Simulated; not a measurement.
# C(101) (R-3m bulk, slab 7 Å thick) with one adsorbed CO2 in a 2 × 1 cell: simulated STM, part 2 of 4

Aim: relax C(101) (R-3m bulk, slab 7 Å thick) with one adsorbed CO2 in a 2 × 1 cell, then simulate its STM images at several biases, and see how charge moves on adsorption.

DFT PBE+D3(BJ), scalar-relativistic, plane waves, PAW. Earlier steps stand in the parts before.

## 3. Densities by energy window

The windows are in eV from the zero of bias; a denser mesh resolves them.

Input file input.yaml:

```yaml
crystal:
  lattice:
    - [4.91210538, 0.0, 0.0]
    - [-1.22802635, 3.42128111, 0.0]
    - [0.0, 0.0, 29.9850034135]
  atoms:
    - { symbol: C, position: [0.39992676, 0.59970705, 0.3335000454] }
    - { symbol: C, position: [0.89992676, 0.59970705, 0.3335000454] }
    - { symbol: C, position: [0.16449133, 0.65796532, 0.3562618368] }
    - { symbol: C, position: [0.66449133, 0.65796532, 0.3562618368] }
    - { symbol: C, position: [0.18213581, 0.72854323, 0.4028957439] }
    - { symbol: C, position: [0.68213581, 0.72854323, 0.4028957439] }
    - { symbol: C, position: [0.446700375, 0.7868015, 0.4256575354] }
    - { symbol: C, position: [0.946700375, 0.7868015, 0.4256575354] }
    - { symbol: C, position: [0.4712091152, 0.8954873764, 0.4717840978] }
    - { symbol: C, position: [0.9763953883, 0.8950311739, 0.4717191233] }
    - { symbol: C, position: [0.239878892, 0.9600909603, 0.4958150148] }
    - { symbol: C, position: [0.737520331, 0.9480303129, 0.4931198528] }
    - { symbol: C, position: [0.2754520785, 1.0960352866, 0.5426026977] }
    - { symbol: C, position: [0.7676100421, 1.0719761663, 0.5375087258] }
    - { symbol: C, position: [0.0283358693, 0.1535749539, 0.5620616402] }
    - { symbol: C, position: [0.5546534341, 0.1556354915, 0.5621181067] }
    - { symbol: O, position: [-0.0040104476, 0.2935156645, 0.6023869418] }
    - { symbol: C, position: [0.6924299301, 1.3123851564, 0.6049768908] }
    - { symbol: O, position: [0.6243034065, 1.4556545878, 0.6368172391] }
basis:
  ecutwfc: 420
  fft_grid_basis: typed
kpoints:
  mp_grid: { grid: [13, 17, 1] }
hamiltonian:
  xc: pbe
  dispersion: d3bj
scf:
  occupations: { method: gaussian, width: 0.1 }
output:
  forces: true
  eigenvalues: true
  band_densities:
    - { e_range: [-2.0, -1.0] }
    - { e_range: [-1.0, -0.5] }
    - { e_range: [-0.5, -0.25] }
    - { e_range: [-0.25, 0.0] }
    - { e_range: [0.0, 0.25] }
    - { e_range: [0.25, 0.5] }
    - { e_range: [0.5, 1.0] }
    - { e_range: [1.0, 1.5] }
  band_residual_tolerance: 1.0e-05
  write_potential: true
  elf: true
  write_density: true
  volumetric_format: npy
efield:
  axis: 3
  dipole_correction: true
  ramp_width: 0.04
checkpoint:
  read: start.run
  write: ck
  compress: false
  write_wavefunctions: false
  write_every: 100000
```

Command:

```bash
$ dft run input.yaml --threads 4 --pin off --max-ram 5898MiB --backend cpu --events-out ev --progress --plain --runs-dir out
```

Output:

```text
Warning: RAYON_NUM_THREADS=4 ignored (pool sized by the plan → 4); use --threads N
Engine: dft, aarch64-unknown-linux-gnu
Pseudopotentials: kind: paw
Pseudopotential: C, paw, valence charge 4, recommended cutoff 420 eV (normal), C.paw
Pseudopotential: O, paw, valence charge 6, recommended cutoff 420 eV (normal), O.paw
Functional definition: PBE
  parameter kappa = 0.804
  parameter beta = 0.06672455060314922
  exchange = pbe_x(kappa = kappa, mu = beta*pi^2/3)
  correlation = pbe_c(beta = beta)
Crystal: 19 atoms, lattice volume = 503.919 Å³
Basis set: ecut = 420 eV, 9829 PW (Γ), exchange–correlation on 72×50×432 points (8 copies of the dense FFT grid, shifted against one another)
Bands: 59, of which v1, the nominal top of the filled ones, is band 40 counted from 1 (39 counted from 0)
Symmetry: 1 space group operations
Space group: P1 (ITA 1), of the structure as read, at distance tolerance 8.0e-5 Å
k-points: 111 of 221 (time reversal used)
Non-local potential: C, projectors of the file, l = 0: 2, l = 1: 2, l = 2: 1
Non-local potential: O, projectors of the file, l = 0: 2, l = 1: 2, l = 2: 1
PAW form: soft (Blöchl's): semilocal exchange-correlation on the pseudo side does not see the compensation charge
PAW one-centre angular grid: C, 110 points (default); XC on 64 Gauss nodes
PAW one-centre angular grid: O, 110 points (default); XC on 64 Gauss nodes
Initial density: read from a saved state, or passed on in memory by an earlier SCF of this step, an earlier step, the calling program or the single point that the run made first
Stability of the state it starts from, as read at its close in the unpolarized treatment: not read negative (Ritz values of 1 − χ₀K, real part plus size of imaginary part, from 1.0 to 1.6, by its mixing steps under no symmetry)
Initial wavefunctions: pseudopotential atomic-orbital guess
Functional: x = pbe(κ = 0.804, μ = 0.2195149727645171), c = pbe(β = 0.06672455060314922)
iter 1 solved again at ethr=2.44e-6 eV; its pass at ethr=3.10e-3 eV (dr2=1.95e-3 eV) is discarded
SCF iter   1: F=—  HF=-5393.212076 eV  |F-HF|=—  |Δ(HF+E_count)|=         —  Δρ=1.85e-4  dr2=1.88e-3  ethr=2.44e-6  p=-0.052 e·Å  D=-1.86e-2 V/Å  ΔV_dip=0.56 eV  dr2_dipole=7.32e-4  V_vac-E_F(+/−)=7.28/6.72 eV  ⟨swp⟩=7.0  Hψ=60849  notcnv=0  defer=117
efield: sawtooth ramp at fractional position 0.9800 (handed on by an earlier solve), width 0.0400; the density the first Hamiltonian is built on has a dipole p = -0.052 e·Å; the dipole correction subtracts the counter field D = -1.86e-2 V/Å, which shifts the + side's vacuum level by +0.56 eV against the − side's; the planar-averaged density in the ramp window peaks in size at 1.8e-7 e/Å³
preconditioner: auto → LDOS  [metal: Δε(μ)=0.006 eV  Ē_g=14.754 eV  σ=0.100 eV  W_gap=0.03  n_scr=76 (ndim 8)  ℏωp=14.8 eV  f_vac=0.621  D(μ)=8.52/eV (n_scr^D=38)  β→1.0]
SCF iter   2: F=—  HF=-5393.211991 eV  |F-HF|=—  |Δ(HF+E_count)|=   8.45e-5  Δρ=5.77e-5  dr2=1.87e-5  ethr=2.34e-6  p=-0.053 e·Å  D=-1.89e-2 V/Å  ΔV_dip=0.57 eV  dr2_dipole=2.46e-6  V_vac-E_F(+/−)=7.29/6.72 eV  ⟨swp⟩=1.6  Hψ=7255  notcnv=0  defer=154
SCF iter   3: F=—  HF=-5393.212328 eV  |F-HF|=—  |Δ(HF+E_count)|=   3.37e-4  Δρ=4.22e-5  dr2=1.21e-5  ethr=2.34e-8  p=-0.053 e·Å  D=-1.89e-2 V/Å  ΔV_dip=0.57 eV  dr2_dipole=1.55e-6  V_vac-E_F(+/−)=7.29/6.72 eV  ⟨swp⟩=2.0  Hψ=10439  notcnv=0  defer=158
SCF iter   4: F=—  HF=-5393.212327 eV  |F-HF|=—  |Δ(HF+E_count)|=   9.36e-7  Δρ=1.16e-5  dr2=9.23e-7  ethr=1.51e-8  p=-0.053 e·Å  D=-1.89e-2 V/Å  ΔV_dip=0.57 eV  dr2_dipole=9.18e-8  V_vac-E_F(+/−)=7.29/6.73 eV  ⟨swp⟩=2.2  Hψ=9234  notcnv=0  defer=158
SCF iter   5: F=—  HF=-5393.212332 eV  |F-HF|=—  |Δ(HF+E_count)|=   4.02e-6  Δρ=5.49e-6  dr2=2.07e-7  ethr=1.25e-10  p=-0.053 e·Å  D=-1.89e-2 V/Å  ΔV_dip=0.57 eV  dr2_dipole=2.55e-9  V_vac-E_F(+/−)=7.29/6.73 eV  ⟨swp⟩=41.0  Hψ=79132  notcnv=0
SCF iter   6: F=-5393.212332 eV  HF=-5393.212332 eV  |F-HF|=3.32e-7  |Δ(HF+E_count)|=   5.37e-8  Δρ=2.76e-6  dr2=6.94e-8  ethr=1.25e-10  p=-0.053 e·Å  D=-1.89e-2 V/Å  ΔV_dip=0.57 eV  dr2_dipole=9.11e-10  V_vac-E_F(+/−)=7.29/6.73 eV  ⟨swp⟩=23.9  Hψ=58114  notcnv=0
SCF 1 converged in 6 iterations: F = -5393.212332 eV  dr2 = 6.94e-8
WARN: The output density's exchange-correlation potential varies sharply where the density is thin. Do not read a vacuum level from v_tot or v_xc, or from such a field of the output density. On a cell that repeats whose density bears no net charge and no dipole along the vacuum's axis use v_es (v_loc + v_h of the components); under efield.dipole_correction with no amplitude use v_es + v_field, which holds any external_charges[].barrier, or the levels of the report's work_function block, which leave it out; under a non-zero efield.amplitude the vacuum is tilted and has no level; on a cell that repeats and bears such a dipole with no correction it is tilted too, and efield.dipole_correction with no amplitude gives each side of its ramp a level where efield: is served; in a cell that repeats whose density bears a net charge (total_charge, or a fill off its count) it is curved and has none; of a slab under crystal.periodic whose density bears no net charge use v_es, which has a level on each side, short of where the two are joined; of another it falls or rises all the way out and has none; of a slab beside external_charges read slab_vacuum_level instead, which it has where they leave it neutral. The grid or the basis barely resolves most such structure, and the values can differ between equally converged runs; as a rule a tighter scf.convergence.dr2_threshold does not remove it. Where the density itself ripples (under the LDA too) a higher basis.ecutwfc lessens it. The files hold the spikes' plane waves up to the density's cutoff. Files: v_tot_of_output_density and the like, and their columns of v_z.tsv (output.write_potential); v_xc_of_output_density and the like, and their columns of v_comp_z.tsv (output.write_potential_components). Measured: with its Gaussian average of σ = 0.25 Å subtracted twice, the exchange-correlation potential is over 0.1 eV at 217 of the grid points where the equally averaged density (valence and model cores) is under 1e-3 e/Å³, and 0.478 eV at the most among them, at an averaged density of 8.9e-4 e/Å³. The input density's (outcome.potential() and, of a run that writes arrays, v_tot and v_xc) is over 0.1 eV, so measured, at 1562 points of its own thin density, 0.480 eV at the most. See output.write_potential in the manual, Limitations
SCF converged after 6 iterations
Free energy (F): -5393.212332 eV
Harris-Foulkes:  -5393.212332 eV  (|F-HF|=3.32e-7)
Internal energy: -5393.169742 eV  (E = F + TS)
E sigma→0 (E₀):  -5393.191037 eV
Entropy (-TS):   -0.042589 eV (-2.242 meV/atom)
Fermi energy:    -2.547053 eV
Dipole field:    D = -0.018959 V/Å  (p = -0.052798 e·Å, saw-weighted, corrected)
Work function:   Φ+ = 7.2937 eV   Φ− = 6.7252 eV
Levels:          The Fermi level and band energies are counted from a zero that moves with the ramp; work functions are not
--- Per-component energies (eV) ---
  E_band       = -905.990594
  E_kinetic    = 1877.745999
  E_local      = -78860.564027  (includes V_loc(G=0)·N_el)
  E_nonlocal   = 561.782670
  E_hartree    = 38444.143163
  E_xc         = -955.570937
  E_vxc        = -1187.766729  (∫ρ·V_xc dr)
  E_paw        = -2003.005483  (= ΣΔE_a)
  E_vpaw       = -184.625410  (= ΣTr[D̂ρ^β])
  E_aug_tail   = 0.004980  (compensation charges beyond the density's cutoff)
  E_efield     = 0.000501  (sawtooth field / dipole correction)
  E_vefield    = -0.824128  (∫n·V_field dr)
  E_ewald      = 35544.669813
  E_disp       = -2.376421  (pairwise vdW)
  E_smearing   = -0.042589  (= −TS)
  E_closure    = 0.000000  (closes the sum)
  Σ components = -5393.212332   (vs F -5393.212332, Δ=0.00e0)
--- Forces (eV/Å), atoms counted from 1 ---
  atom   1  C      0.03534065     0.74104349     1.73352080
  atom   2  C     -0.02939265     0.75090442     1.73942738
  atom   3  C     -0.01000163    -1.28641284    -2.88068953
  atom   4  C      0.00282271    -1.28164477    -2.81485528
  atom   5  C     -0.01245106     0.88953115     0.85494965
  atom   6  C      0.01520967     0.92649369     1.16792315
  atom   7  C     -0.44789987    -0.35666172     0.10698653
  atom   8  C      0.44173596    -0.37377418     0.09452027
  atom   9  C     -0.00560049    -0.00372349    -0.00526043
  atom  10  C      0.00209859    -0.00505710     0.00024630
  atom  11  C     -0.00027287     0.01014612     0.00793569
  atom  12  C     -0.00218606     0.00920809     0.01195350
  atom  13  C      0.00256728    -0.00699640    -0.01383304
  atom  14  C     -0.01148874    -0.00678437    -0.00706486
  atom  15  C      0.01490649    -0.00127094     0.02037851
  atom  16  C     -0.00989459     0.00179708     0.00064935
  atom  17  O      0.01045907    -0.00478812    -0.00180131
  atom  18  C      0.00368539    -0.00497003    -0.02117549
  atom  19  O      0.00036722     0.00301933     0.00632284
  max |Σ_I F_I| component: 1.34e-4 eV/Å
--- Band table (eV; the first three rows and the last of 111) ---
  k-point 0: bands = ["-25.5290", "-23.9257", "-21.6626", "-20.6193", "-19.0429", "-17.4631", "-17.3185", "-17.2044", "-16.8451", "-16.1436", "-15.3187", "-14.7581", "-14.0947", "-13.6809", "-13.3526", "-12.2997", "-11.8018", "-10.5637", "-9.8286", "-9.5190", "-9.2489", "-8.9350", "-8.5277", "-8.3440", "-8.2858", "-7.8025", "-7.4035", "-7.2907", "-6.8418", "-6.7515", "-6.4391", "-5.7978", "-5.6036", "-5.1160", "-4.9231", "-4.7755", "-4.4051", "-4.2703", "-2.9345", "-2.8901", "-2.6258", "-1.6580", "-0.5364", "0.1463", "0.3364", "0.6376", "1.8433", "2.3757", "2.9737", "3.2894", "3.8226", "4.0377", "4.3920", "4.6231", "4.8932", "5.2113", "5.4412", "5.6026", "5.8485"]
  k-point 1: bands = ["-25.5250", "-23.9262", "-21.6529", "-20.6113", "-19.0370", "-17.4662", "-17.3189", "-17.1962", "-16.8449", "-16.1460", "-15.3175", "-14.7574", "-14.0939", "-13.6817", "-13.3526", "-12.3003", "-11.8020", "-10.5642", "-9.8281", "-9.5203", "-9.2498", "-9.0215", "-8.5316", "-8.4099", "-8.2942", "-7.8041", "-7.4394", "-7.2914", "-6.8484", "-6.7529", "-6.4398", "-5.8253", "-5.6045", "-5.1966", "-4.8978", "-4.7571", "-4.3906", "-4.2705", "-2.9060", "-2.8877", "-2.6133", "-1.6534", "-0.5042", "0.1172", "0.3696", "0.6494", "1.8526", "2.4865", "3.0426", "3.3266", "3.8719", "4.1236", "4.4226", "4.6637", "4.9029", "5.2437", "5.4613", "5.5861", "5.8518"]
  k-point 2: bands = ["-25.5137", "-23.9278", "-21.6247", "-20.5881", "-19.0200", "-17.4737", "-17.3166", "-17.1777", "-16.8436", "-16.1533", "-15.3140", "-14.7557", "-14.0917", "-13.6837", "-13.3525", "-12.3022", "-11.8027", "-10.5656", "-9.8266", "-9.5246", "-9.2732", "-9.2311", "-8.6202", "-8.5242", "-8.3013", "-7.8086", "-7.5571", "-7.2941", "-6.8617", "-6.7558", "-6.4416", "-5.9079", "-5.6069", "-5.3211", "-4.9153", "-4.7262", "-4.3438", "-4.2709", "-2.8933", "-2.8156", "-2.5780", "-1.6414", "-0.4170", "0.0561", "0.4314", "0.6762", "1.8759", "2.7774", "3.2531", "3.4284", "4.0084", "4.3809", "4.5169", "4.7894", "4.9231", "5.3425", "5.5375", "5.5638", "5.8467"]
  k-point 110: bands = ["-25.4593", "-23.9849", "-20.7407", "-20.3090", "-19.7860", "-19.3397", "-18.3648", "-17.7866", "-16.6218", "-16.0738", "-14.3103", "-13.5051", "-12.7575", "-12.0333", "-11.8928", "-11.4093", "-11.1878", "-10.6579", "-10.5675", "-10.0092", "-9.6113", "-9.2227", "-9.0213", "-8.7409", "-8.5738", "-8.2560", "-7.9118", "-7.7514", "-7.5930", "-7.4473", "-7.2153", "-6.6090", "-6.5727", "-6.2311", "-5.2999", "-4.7410", "-4.7298", "-3.8586", "-3.4625", "-2.6853", "-2.6544", "-1.0186", "-0.2598", "0.5631", "1.6803", "2.3871", "3.3577", "3.5660", "3.8831", "4.0891", "4.6042", "4.8269", "5.0263", "5.1882", "5.3677", "5.6063", "5.7154", "5.7730", "5.8833"]
--- Band densities, each state counted as filled ---
  window                                       electrons  max residual (eV)  cut levels
  e_range: [-2, -1]                             3.239819             3.4e-9           0
  e_range: [-1, -0.5]                           0.524887             3.3e-9           0
  e_range: [-0.5, -0.25]                        1.484163             3.5e-9           0
  e_range: [-0.25, 0]                           1.963801             5.1e-9           0
  e_range: [0, 0.25]                            1.665158             4.9e-6           0
  e_range: [0.25, 0.5]                          0.235294             1.4e-6           0
  e_range: [0.5, 1]                             1.185520             1.6e-6           0
  e_range: [1, 1.5]                             0.434389             1.6e-6           0
```

Run time: 2.6 min. Hardware: 4 threads of Arm Neoverse V2, shared host; peak memory 2.5 GiB.

From the log: work function 7.29 eV (top face), 6.73 eV (bottom face); dipole along +c -0.053 e·Å per cell.

band_densities.tsv:

```
# window	n_electrons	max_residual_ev	n_cut_levels
# fermi_ev = -2.547053
# range_zeros_ev = -2.547053
# range_zeros_ev: from where a range's energies are measured, in spin up and in spin down where the run solves two channels
e_range_-2_-1	3.239819	3.372e-9	0
e_range_-1_-0.5	0.524887	3.334e-9	0
e_range_-0.5_-0.25	1.484163	3.501e-9	0
e_range_-0.25_0	1.963801	5.084e-9	0
e_range_0_0.25	1.665158	4.905e-6	0
e_range_0.25_0.5	0.235294	1.422e-6	0
e_range_0.5_1	1.185520	1.649e-6	0
e_range_1_1.5	0.434389	1.562e-6	0
```

## 4. Tersoff–Hamann images

Images follow the Tersoff–Hamann model: the current is the local density of the sample's states between the Fermi level and the bias, at the tip's centre.

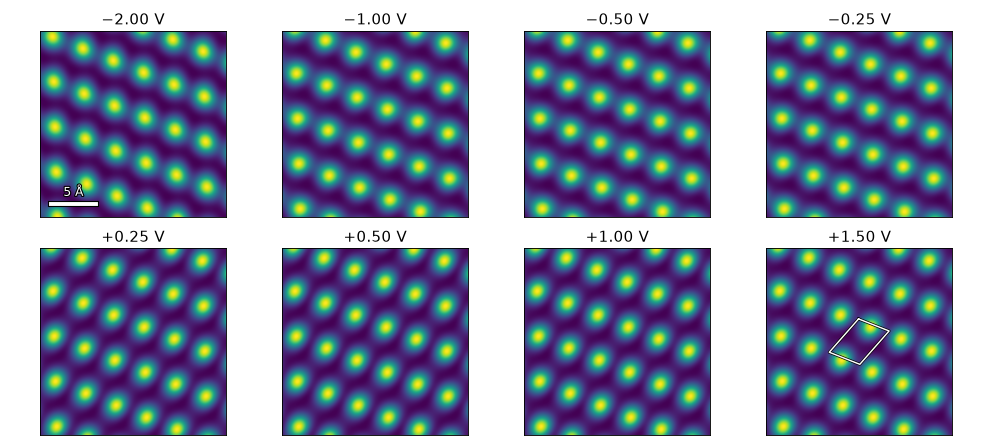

Constant-height images of C(101) (R-3m bulk, slab 7 Å thick) with one adsorbed CO2 in a 2 × 1 cell at 8 sample biases, each on its own colour scale; the last shows the surface cell.

> How do the images change with bias?

| bias | height (Å) | bright/dark | brightest over |
| --- | --- | --- | --- |
| −2.00 V | 3.5 | 8.8 | adsorbate, off its atoms' centres |
| −1.00 V | 3.5 | 19 | adsorbate, off its atoms' centres |
| −0.50 V | 3.5 | 18 | adsorbate, off its atoms' centres |
| −0.25 V | 3.5 | 21 | adsorbate, off its atoms' centres |
| +0.25 V | 3.5 | 35 | adsorbate, off its atoms' centres |
| +0.50 V | 3.5 | 40 | adsorbate, off its atoms' centres |
| +1.00 V | 3.5 | 36 | adsorbate, off its atoms' centres |
| +1.50 V | 3.5 | 37 | adsorbate, off its atoms' centres |

The slab has states at the Fermi level, though not all of them need reach the top face. Its work function (top face) is 7.29 eV.

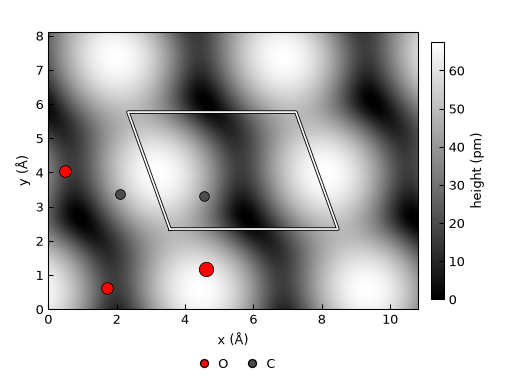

Constant-current image at a set point of 2.9 × 10⁻⁹ e/Å³, bias −0.25 V (filled states); exposed atoms are drawn over one corner and one cell is outlined.

The brightest spots lie over the adsorbate, off its atoms' centres. The corrugation is 67 pm at a mean tip height of 4.4 Å.

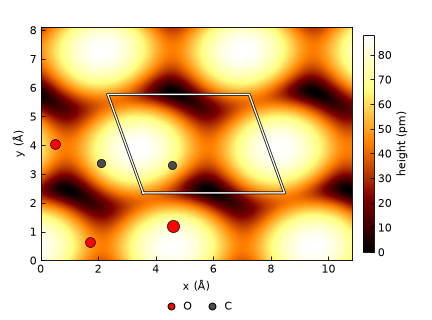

Constant-current image at a set point of 2.4 × 10⁻⁹ e/Å³, bias +0.25 V (empty states); exposed atoms are drawn over one corner and one cell is outlined.

The brightest spots lie over the adsorbate, off its atoms' centres; the darkest points are over hollow sites. The corrugation is 88 pm at a mean tip height of 4.4 Å.

## 5. Decay, spin and depth

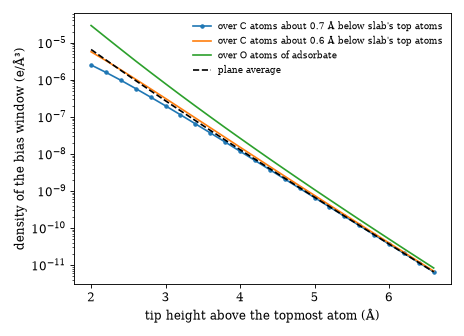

Approach curves over C(101) (R-3m bulk, slab 7 Å thick) with one adsorbed CO2 in a 2 × 1 cell at a sample bias of −0.25 V.

> How fast does the current decay, and what apparent barrier height does that imply?

Near 4 Å the plane average falls as exp(−2.99 z/Å), a factor of 20 per ångström, which gives an apparent barrier of 8.5 eV (0.952 eV Å² times the slope squared). The vacuum level lies 7.29 eV above zero bias.

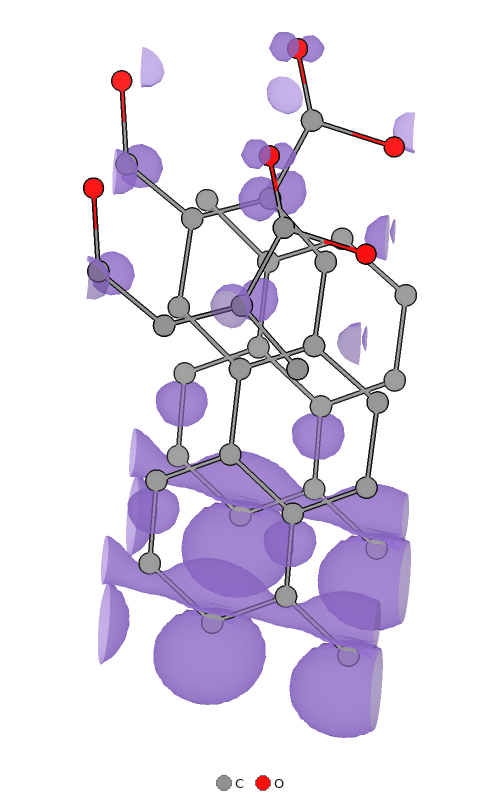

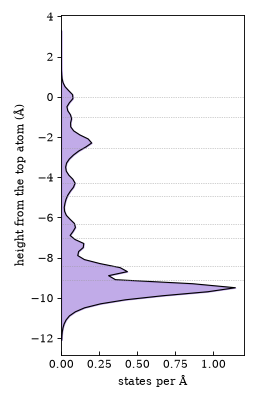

Density of all states between −0.25 and 0.00 eV from the Fermi level in C(101) (R-3m bulk, slab 7 Å thick) with one adsorbed CO2 in a 2 × 1 cell: purple isosurface at 4.1 × 10⁻² e/Å³, seen from the side, tilted, and its sum over planes (dotted lines mark the atomic planes).

The density is that of the smooth PAW orbitals, smoothed near the nuclei.

> How is this energy window spread over the atomic planes?

The window holds 2 states per cell. Shares by plane, top to bottom: O 3 %, CO 4 %, C4 10 %, C2 3 %, C2 2 %, C2 3 %, C2 6 %, C2 13 %, C2 56 %. These are states of the bottom face.

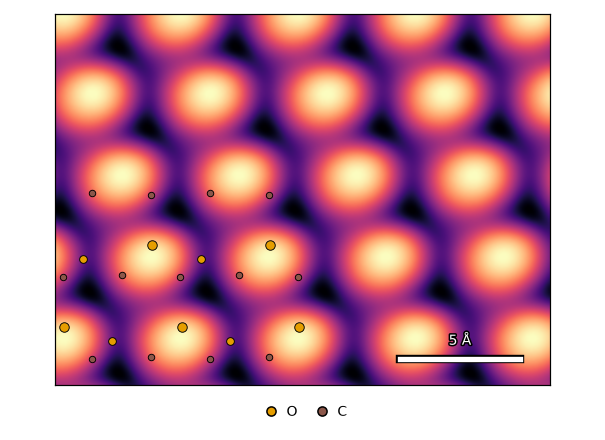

Map of the apparent barrier height, 0.952 eV Å² × (d ln I/dz)², 3.8 Å above C(101) (R-3m bulk, slab 7 Å thick) with one adsorbed CO2 in a 2 × 1 cell at −0.25 V; lighter colours are higher.

> Where is the apparent barrier highest and lowest, and over what range?

It is highest, 11.0 eV, over the O atoms of the adsorbate, and lowest, 3.8 eV, over the adsorbate, off its atoms' centres. The vacuum level lies 7.29 eV above zero bias.

(Part 2 of 4 ends here.)
